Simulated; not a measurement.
# Molecular dynamics of GaSiSbH6O (part 1 of 2)

GaSiSbH6O, SMILES [SiH3][GaH][O][SbH2], computed with UKS PBE-d3bjatm/def2-SVP.

The geometry comes from this level: PBE0-D4/def2-TZVP.

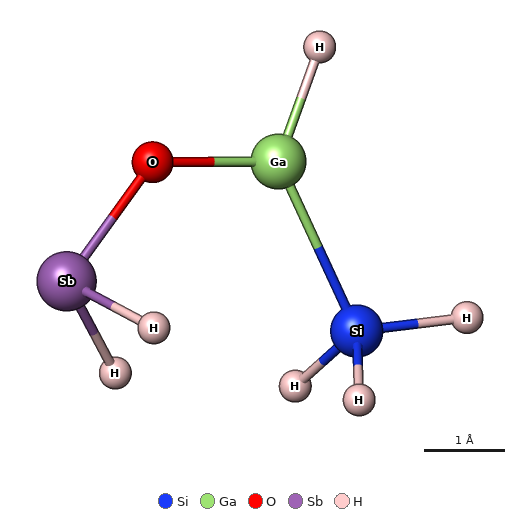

The input geometry (ball-and-stick view, seen at a tilt). Sticks mark near contacts. Bond lengths as drawn: Ga–H 1.57 Å, Ga–O 1.79 Å, Ga–Si 2.42 Å, H–Sb 1.72 to 1.73 Å, H–Si 1.49 Å and O–Sb 1.95 Å.

Results in brief:

- outcome: finished
- mean temperature over the second half: 229 K
- trajectory: 30 steps, 15 fs
- ensemble: nvt_nose_hoover
- temperature in the input: 300 K
- time step: 0.5 fs
- potential energy (last step): −68912.7005 eV
- mean-field energy (last step): −68912.4596 eV
- dispersion energy (last step): −0.2409 eV
- SCF solution under orbital rotations (last step): stable
- largest force (length of the vector) (last step): 1.177 eV/Å
- dipole moment (last step): 1.34 D
- hardware: 4 threads of Arm Neoverse V1, 23 GiB of memory available, shared host
- wall time: 77 s (CPU time 4.9 min)
- peak memory: 0.46 GiB

Remarks:

So short a trajectory is not equilibrated.

The input:
```yaml
crystal:
  periodic: [false, false, false]
  atoms:
    - {symbol: Si, position_ang: [-1.275961, 0.610009, -0.785418]}
    - {symbol: Ga, position_ang: [-0.413968, -1.470005, 0.090100]}
    - {symbol: O, position_ang: [1.241509, -1.444261, 0.776771]}
    - {symbol: Sb, position_ang: [2.493407, 0.043948, 0.965185]}
    - {symbol: H, position_ang: [-2.719105, 0.475893, -1.127384]}
    - {symbol: H, position_ang: [-1.130420, 1.709406, 0.206862]}
    - {symbol: H, position_ang: [-0.544694, 0.998229, -2.023098]}
    - {symbol: H, position_ang: [-1.070755, -2.892146, 0.152025]}
    - {symbol: H, position_ang: [1.549139, 0.965632, 2.074008]}
    - {symbol: H, position_ang: [1.870838, 1.003294, -0.329050]}
basis:
  gaussian: {orbitals: def2-SVP}
magnetization: {spin_polarized: true, initial_magnetization: 0}
hamiltonian: {xc: {name: PBE}, dispersion: d3bjatm}
md: {timestep: 0.5 fs, n_steps: 30, ensemble: nvt_nose_hoover, temperature: 300, initial_velocities: maxwell_boltzmann, seed: 970}
```

Command:
```bash
dft run in.yaml --threads 4 --pin off --events-out ev --progress --plain --max-ram 10444MiB
```

Log:
```
Functional definition: PBE
  name "PBE"
  cite "Perdew, Burke & Ernzerhof, Phys. Rev. Lett. 77, 3865 (1996) doi:10.1103/PhysRevLett.77.3865"
  parent pbe
  parameter kappa = 0.804
  parameter beta = 0.06672455060314922
  exchange = pbe_x(kappa = kappa, mu = beta*pi^2/3)
  correlation = pbe_c(beta = beta)
1358 factors; their error is unknown
mean field evaluation 1: about -68903.6331 eV, gradient 4.9e1 eV
mean field evaluation 2: about -68774.3450 eV, gradient 1.4e2 eV
mean field evaluation 4: about -68911.9423 eV, gradient 1.4e1 eV
mean field evaluation 8: about -68912.5612 eV, gradient 1.6e-1 eV
mean field evaluation 16: about -68912.5016 eV, gradient 2.3e-4 eV
mean field -68912.50164425 eV, -2532.4877248549 hartree, gradient 2.4e-5 eV, S^2 0.000000; 0 other end points of the search recorded, 0 dependent functions left out
the calculation of the forces begins
reference -68912.50168818 eV, -2532.4877264693 hartree; 41, 41 occupied and 79, 79 virtual orbitals, 1358 factors
md step     0: t =     0.00 fs  T =   300.0 K  F+E_penalty+E_count = -68912.74346219 eV  E_kin = 0.310224 eV  conserved = -68912.43323819 eV  (31 SCF iters)
these checks for a lower state are left out or cut short: starts, cluster_reference, orbital_swaps, neighbouring_geometries, increment
1358 factors; their error is unknown
mean field -68912.49481665 eV, -2532.4874739451 hartree, gradient 2.0e-5 eV, S^2 0.000000; 0 other end points of the search recorded, 0 dependent functions left out
the calculation of the forces begins
reference -68912.49486060 eV, -2532.4874755602 hartree; 41, 41 occupied and 79, 79 virtual orbitals, 1358 factors
md step     1: t =     0.50 fs  T =   293.5 K  F+E_penalty+E_count = -68912.73670860 eV  E_kin = 0.303548 eV  conserved = -68912.43316020 eV  (30 SCF iters)
[... from here on the SCF iterations and repeated set-up lines of each step are left out, up to the last step ...]
md step     2: t =     1.00 fs  T =   282.5 K  F+E_penalty+E_count = -68912.72512844 eV  E_kin = 0.292099 eV  conserved = -68912.43302961 eV  (30 SCF iters)
md step     3: t =     1.50 fs  T =   268.7 K  F+E_penalty+E_count = -68912.71077213 eV  E_kin = 0.277900 eV  conserved = -68912.43287407 eV  (30 SCF iters)
md step     4: t =     2.00 fs  T =   254.7 K  F+E_penalty+E_count = -68912.69606733 eV  E_kin = 0.263344 eV  conserved = -68912.43272729 eV  (31 SCF iters)
md step     5: t =     2.50 fs  T =   242.4 K  F+E_penalty+E_count = -68912.68329258 eV  E_kin = 0.250679 eV  conserved = -68912.43262217 eV  (30 SCF iters)
md step     6: t =     3.00 fs  T =   233.6 K  F+E_penalty+E_count = -68912.67408370 eV  E_kin = 0.241520 eV  conserved = -68912.43257917 eV  (30 SCF iters)
md step     7: t =     3.50 fs  T =   228.7 K  F+E_penalty+E_count = -68912.66911688 eV  E_kin = 0.236539 eV  conserved = -68912.43260232 eV  (30 SCF iters)
md step     8: t =     4.00 fs  T =   227.6 K  F+E_penalty+E_count = -68912.66804530 eV  E_kin = 0.235403 eV  conserved = -68912.43267829 eV  (30 SCF iters)
md step     9: t =     4.50 fs  T =   229.2 K  F+E_penalty+E_count = -68912.66969484 eV  E_kin = 0.236963 eV  conserved = -68912.43278199 eV  (30 SCF iters)
md step    10: t =     5.00 fs  T =   231.7 K  F+E_penalty+E_count = -68912.67244180 eV  E_kin = 0.239624 eV  conserved = -68912.43288531 eV  (31 SCF iters)
md step    11: t =     5.50 fs  T =   233.8 K  F+E_penalty+E_count = -68912.67464961 eV  E_kin = 0.241774 eV  conserved = -68912.43296395 eV  (31 SCF iters)
md step    12: t =     6.00 fs  T =   234.2 K  F+E_penalty+E_count = -68912.67504803 eV  E_kin = 0.242156 eV  conserved = -68912.43300271 eV  (31 SCF iters)
md step    13: t =     6.50 fs  T =   232.2 K  F+E_penalty+E_count = -68912.67297502 eV  E_kin = 0.240112 eV  conserved = -68912.43299971 eV  (31 SCF iters)
md step    14: t =     7.00 fs  T =   227.9 K  F+E_penalty+E_count = -68912.66844126 eV  E_kin = 0.235649 eV  conserved = -68912.43295718 eV  (31 SCF iters)
md step    15: t =     7.50 fs  T =   221.8 K  F+E_penalty+E_count = -68912.66206314 eV  E_kin = 0.229370 eV  conserved = -68912.43288831 eV  (30 SCF iters)
md step    16: t =     8.00 fs  T =   215.0 K  F+E_penalty+E_count = -68912.65487677 eV  E_kin = 0.222297 eV  conserved = -68912.43280762 eV  (31 SCF iters)
md step    17: t =     8.50 fs  T =   208.5 K  F+E_penalty+E_count = -68912.64811226 eV  E_kin = 0.215644 eV  conserved = -68912.43273012 eV  (31 SCF iters)
md step    18: t =     9.00 fs  T =   203.7 K  F+E_penalty+E_count = -68912.64296509 eV  E_kin = 0.210595 eV  conserved = -68912.43266886 eV  (31 SCF iters)
md step    19: t =     9.50 fs  T =   201.2 K  F+E_penalty+E_count = -68912.64039966 eV  E_kin = 0.208107 eV  conserved = -68912.43263108 eV  (31 SCF iters)
md step    20: t =    10.00 fs  T =   201.9 K  F+E_penalty+E_count = -68912.64101423 eV  E_kin = 0.208774 eV  conserved = -68912.43262157 eV  (33 SCF iters)
md step    21: t =    10.50 fs  T =   205.7 K  F+E_penalty+E_count = -68912.64496505 eV  E_kin = 0.212750 eV  conserved = -68912.43264253 eV  (31 SCF iters)
md step    22: t =    11.00 fs  T =   212.5 K  F+E_penalty+E_count = -68912.65194822 eV  E_kin = 0.219739 eV  conserved = -68912.43268863 eV  (31 SCF iters)
md step    23: t =    11.50 fs  T =   221.5 K  F+E_penalty+E_count = -68912.66125124 eV  E_kin = 0.229032 eV  conserved = -68912.43275512 eV  (30 SCF iters)
md step    24: t =    12.00 fs  T =   231.7 K  F+E_penalty+E_count = -68912.67184018 eV  E_kin = 0.239605 eV  conserved = -68912.43283355 eV  (30 SCF iters)
md step    25: t =    12.50 fs  T =   242.0 K  F+E_penalty+E_count = -68912.68249154 eV  E_kin = 0.250243 eV  conserved = -68912.43291455 eV  (30 SCF iters)
md step    26: t =    13.00 fs  T =   251.1 K  F+E_penalty+E_count = -68912.69194689 eV  E_kin = 0.259698 eV  conserved = -68912.43298824 eV  (30 SCF iters)
md step    27: t =    13.50 fs  T =   258.1 K  F+E_penalty+E_count = -68912.69907754 eV  E_kin = 0.266851 eV  conserved = -68912.43304352 eV  (30 SCF iters)
md step    28: t =    14.00 fs  T =   261.9 K  F+E_penalty+E_count = -68912.70304892 eV  E_kin = 0.270875 eV  conserved = -68912.43307217 eV  (30 SCF iters)
md step    29: t =    14.50 fs  T =   262.4 K  F+E_penalty+E_count = -68912.70345576 eV  E_kin = 0.271372 eV  conserved = -68912.43306629 eV  (30 SCF iters)
these checks for a lower state are left out or cut short: starts, cluster_reference, orbital_swaps, neighbouring_geometries, increment
1358 factors; their error is unknown
mean field -68912.45955121 eV, -2532.4861779641 hartree, gradient 2.2e-5 eV, S^2 0.000000; 0 other end points of the search recorded, 0 dependent functions left out
the calculation of the forces begins
reference -68912.45959535 eV, -2532.4861795863 hartree; 41, 41 occupied and 79, 79 virtual orbitals, 1358 factors
1358 factors; their error is unknown
mean field evaluation 256: about -68911.8096 eV, gradient 1.5e1 eV
mean field -68912.45955121 eV, -2532.4861779641 hartree, gradient 2.2e-5 eV, S^2 0.000000; 1 other end points of the search recorded, 0 dependent functions left out
the calculation of the forces begins
reference -68912.45959535 eV, -2532.4861795863 hartree; 41, 41 occupied and 79, 79 virtual orbitals, 1358 factors
md step    30: t =    15.00 fs  T =   259.6 K  F+E_penalty+E_count = -68912.70042349 eV  E_kin = 0.268466 eV  conserved = -68912.43302441 eV  (33 SCF iters)
```

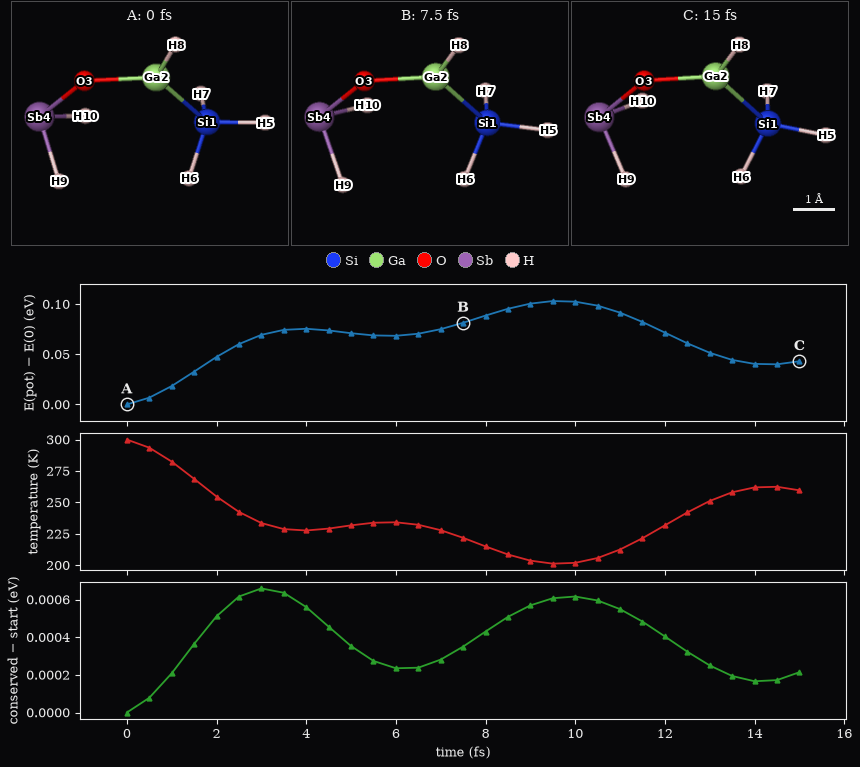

Frames of the molecular dynamics (ball-and-stick, seen at a tilt) above the curves, on which the letters mark them. The trajectory kept here has 31 frames over 15 fs. The temperature starts at 300 K, ranges from 201 to 300 K and averages 229 K over the second half. The potential energy ends 0.043 eV above its first value. The conserved quantity stays within 0.00066 eV. After an unweighted best fit of the last frame on the first, the root-mean-square displacement is 0.17 Å, and H9 has moved furthest (0.27 Å).

```
Total energy: -68912.70046763 eV, -2532.4950314793 hartree
Atom 0 at    -1.298400     0.648986    -0.780071 Å, force     0.248810    -0.214543     0.155897 eV/Å
Atom 1 at    -0.404104    -1.490197     0.078068 Å, force    -0.973599     0.024797    -0.229838 eV/Å
Atom 2 at     1.216079    -1.504689     0.830560 Å, force     0.298241    -0.150112     0.259789 eV/Å
Atom 3 at     2.496285     0.053632     0.967338 Å, force     0.836617    -0.820337     0.115450 eV/Å
Atom 4 at    -2.781193     0.763875    -0.978727 Å, force    -0.130812    -0.193531     0.057537 eV/Å
Atom 5 at    -0.908606     1.722927     0.196814 Å, force     0.050049     0.124932    -0.014558 eV/Å
Atom 6 at    -0.682622     0.950598    -2.114450 Å, force     0.128935     0.088383    -0.096784 eV/Å
Atom 7 at    -1.178999    -2.893716     0.136094 Å, force     0.246348     0.172056    -0.010425 eV/Å
Atom 8 at     1.487299     1.117258     1.811943 Å, force    -0.543605     0.507601     0.305038 eV/Å
Atom 9 at     2.018011     0.699413    -0.528931 Å, force    -0.160984     0.460755    -0.542107 eV/Å
Dipole moment:     0.156994     0.230227    -0.011161 e Å
```

Trajectory as extended XYZ (Å, eV, eV/Å), 31 frames, from step=0 to step=30:
```
10
Properties=species:S:1:pos:R:3:forces:R:3 step=0 time_fs=0.0 energy=-68912.74346 temperature=300.0
Si   -1.2760    0.6100   -0.7854    0.0829  -0.2238   0.0920
Ga   -0.4140   -1.4700    0.0901   -0.3570   0.0856  -0.1699
O     1.2415   -1.4443    0.7768   -0.4572  -1.0717   0.0512
Sb    2.4934    0.0439    0.9652    1.2229   0.5948   0.1716
H    -2.7191    0.4759   -1.1274   -0.3062  -0.0278  -0.0740
H    -1.1304    1.7094    0.2069    0.0338   0.2452   0.2100
H    -0.5447    0.9982   -2.0231    0.1568   0.0954  -0.2678
H    -1.0708   -2.8921    0.1520   -0.0400  -0.1711   0.0218
H     1.5491    0.9656    2.0740   -0.1968   0.2317   0.2194
H     1.8708    1.0033   -0.3291   -0.1392   0.2417  -0.2545
10
Properties=species:S:1:pos:R:3:forces:R:3 step=1 time_fs=0.5 energy=-68912.73671 temperature=293.5
Si   -1.2769    0.6115   -0.7853    0.1808  -0.3477   0.1516
Ga   -0.4133   -1.4708    0.0898   -0.3498   0.1916  -0.1859
O     1.2411   -1.4444    0.7782   -0.4414  -1.0721   0.0629
Sb    2.4934    0.0440    0.9653    1.0996   0.7001   0.1753
H    -2.7120    0.4914   -1.1223   -0.4902  -0.0624  -0.1063
H    -1.1259    1.7025    0.2043    0.0616   0.3524   0.2963
H    -0.5556    0.9919   -2.0225    0.2350   0.1374  -0.3730
H    -1.0747   -2.8834    0.1502   -0.0704  -0.2646   0.0290
H     1.5413    0.9751    2.0762   -0.1248   0.1655   0.1153
H     1.8721    0.9924   -0.3479   -0.1004   0.1999  -0.1654
10
Properties=species:S:1:pos:R:3:forces:R:3 step=2 time_fs=1.0 energy=-68912.72513 temperature=282.5
Si   -1.2778    0.6130   -0.7852    0.2724  -0.4571   0.2038
Ga   -0.4127   -1.4716    0.0895   -0.3454   0.2899  -0.2015
O     1.2406   -1.4446    0.7796   -0.4217  -1.0682   0.0753
Sb    2.4934    0.0441    0.9653    0.9703   0.8058   0.1714
H    -2.7062    0.5067   -1.1175   -0.6572  -0.0923  -0.1338
H    -1.1213    1.6965    0.2024    0.0886   0.4461   0.3706
H    -0.5659    0.9859   -2.0228    0.3031   0.1740  -0.4638
H    -1.0787   -2.8753    0.1485   -0.0988  -0.3509   0.0356
H     1.5332    0.9850    2.0786   -0.0517   0.0974   0.0121
H     1.8731    0.9820   -0.3672   -0.0595   0.1552  -0.0698
10
Properties=species:S:1:pos:R:3:forces:R:3 step=3 time_fs=1.5 energy=-68912.71077 temperature=268.7
Si   -1.2786    0.6145   -0.7851    0.3514  -0.5458   0.2452
Ga   -0.4121   -1.4724    0.0893   -0.3452   0.3770  -0.2163
O     1.2400   -1.4450    0.7810   -0.3989  -1.0605   0.0883
Sb    2.4934    0.0441    0.9654    0.8394   0.9075   0.1603
H    -2.7018    0.5219   -1.1131   -0.7964  -0.1168  -0.1543
H    -1.1164    1.6915    0.2014    0.1136   0.5211   0.4278
H    -0.5755    0.9803   -2.0243    0.3576   0.2035  -0.5341
H    -1.0831   -2.8681    0.1468   -0.1234  -0.4264   0.0415
H     1.5249    0.9952    2.0811    0.0198   0.0301  -0.0871
H     1.8740    0.9720   -0.3866   -0.0179   0.1101   0.0286
10
Properties=species:S:1:pos:R:3:forces:R:3 step=4 time_fs=2.0 energy=-68912.69607 temperature=254.7
Si   -1.2795    0.6159   -0.7849    0.4116  -0.6081   0.2729
Ga   -0.4115   -1.4732    0.0890   -0.3505   0.4495  -0.2299
O     1.2394   -1.4456    0.7825   -0.3733  -1.0491   0.1017
Sb    2.4935    0.0442    0.9655    0.7108   1.0016   0.1426
H    -2.6994    0.5367   -1.1089   -0.8973  -0.1357  -0.1659
H    -1.1113    1.6878    0.2015    0.1352   0.5726   0.4634
H    -0.5842    0.9753   -2.0270    0.3957   0.2247  -0.5783
H    -1.0877   -2.8618    0.1453   -0.1426  -0.4876   0.0464
H     1.5167    1.0054    2.0833    0.0876  -0.0345  -0.1798
H     1.8749    0.9623   -0.4059    0.0229   0.0665   0.1270
10
Properties=species:S:1:pos:R:3:forces:R:3 step=5 time_fs=2.5 energy=-68912.68329 temperature=242.4
Si   -1.2803    0.6172   -0.7848    0.4480  -0.6399   0.2847
Ga   -0.4109   -1.4740    0.0887   -0.3625   0.5047  -0.2423
O     1.2387   -1.4463    0.7840   -0.3457  -1.0344   0.1152
Sb    2.4935    0.0443    0.9656    0.5877   1.0852   0.1194
H    -2.6992    0.5513   -1.1052   -0.9522  -0.1494  -0.1671
H    -1.1059    1.6854    0.2026    0.1522   0.5977   0.4743
H    -0.5920    0.9707   -2.0311    0.4154   0.2369  -0.5928
H    -1.0926   -2.8568    0.1439   -0.1548  -0.5318   0.0502
H     1.5087    1.0155    2.0852    0.1501  -0.0948  -0.2641
H     1.8758    0.9527   -0.4250    0.0617   0.0259   0.2224
10
Properties=species:S:1:pos:R:3:forces:R:3 step=6 time_fs=3.0 energy=-68912.67408 temperature=233.6
Si   -1.2810    0.6185   -0.7846    0.4575  -0.6391   0.2799
Ga   -0.4104   -1.4747    0.0883   -0.3820   0.5405  -0.2531
O     1.2380   -1.4472    0.7854   -0.3164  -1.0168   0.1288
Sb    2.4936    0.0445    0.9657    0.4725   1.1562   0.0920
H    -2.7012    0.5654   -1.1019   -0.9565  -0.1586  -0.1574
H    -1.1001    1.6845    0.2049    0.1636   0.5948   0.4592
H    -0.5987    0.9667   -2.0366    0.4164   0.2399  -0.5758
H    -1.0979   -2.8530    0.1425   -0.1589  -0.5570   0.0528
H     1.5011    1.0254    2.0864    0.2062  -0.1496  -0.3390
H     1.8768    0.9431   -0.4435    0.0976  -0.0103   0.3126
10
Properties=species:S:1:pos:R:3:forces:R:3 step=7 time_fs=3.5 energy=-68912.66912 temperature=228.7
Si   -1.2817    0.6198   -0.7843    0.4395  -0.6059   0.2590
Ga   -0.4098   -1.4754    0.0880   -0.4094   0.5560  -0.2622
O     1.2372   -1.4483    0.7870   -0.2861  -0.9966   0.1424
Sb    2.4937    0.0446    0.9658    0.3669   1.2134   0.0614
H    -2.7055    0.5792   -1.0990   -0.9099  -0.1646  -0.1374
H    -1.0938    1.6849    0.2083    0.1689   0.5648   0.4185
H    -0.6045    0.9633   -2.0435    0.3993   0.2344  -0.5281
H    -1.1036   -2.8505    0.1414   -0.1540  -0.5620   0.0543
H     1.4940    1.0350    2.0867    0.2550  -0.1980  -0.4037
H     1.8781    0.9336   -0.4613    0.1299  -0.0416   0.3958
10
Properties=species:S:1:pos:R:3:forces:R:3 step=8 time_fs=4.0 energy=-68912.66804 temperature=227.6
Si   -1.2824    0.6210   -0.7841    0.3958  -0.5428   0.2237
Ga   -0.4093   -1.4762    0.0877   -0.4448   0.5513  -0.2696
O     1.2364   -1.4495    0.7885   -0.2551  -0.9740   0.1557
Sb    2.4938    0.0448    0.9659    0.2724   1.2559   0.0289
H    -2.7120    0.5926   -1.0964   -0.8164  -0.1685  -0.1082
H    -1.0872    1.6868    0.2126    0.1678   0.5103   0.3549
H    -0.6094    0.9605   -2.0516    0.3663   0.2215  -0.4525
H    -1.1097   -2.8494    0.1403   -0.1400  -0.5469   0.0546
H     1.4874    1.0440    2.0862    0.2959  -0.2396  -0.4579
H     1.8797    0.9239   -0.4781    0.1580  -0.0672   0.4704
```
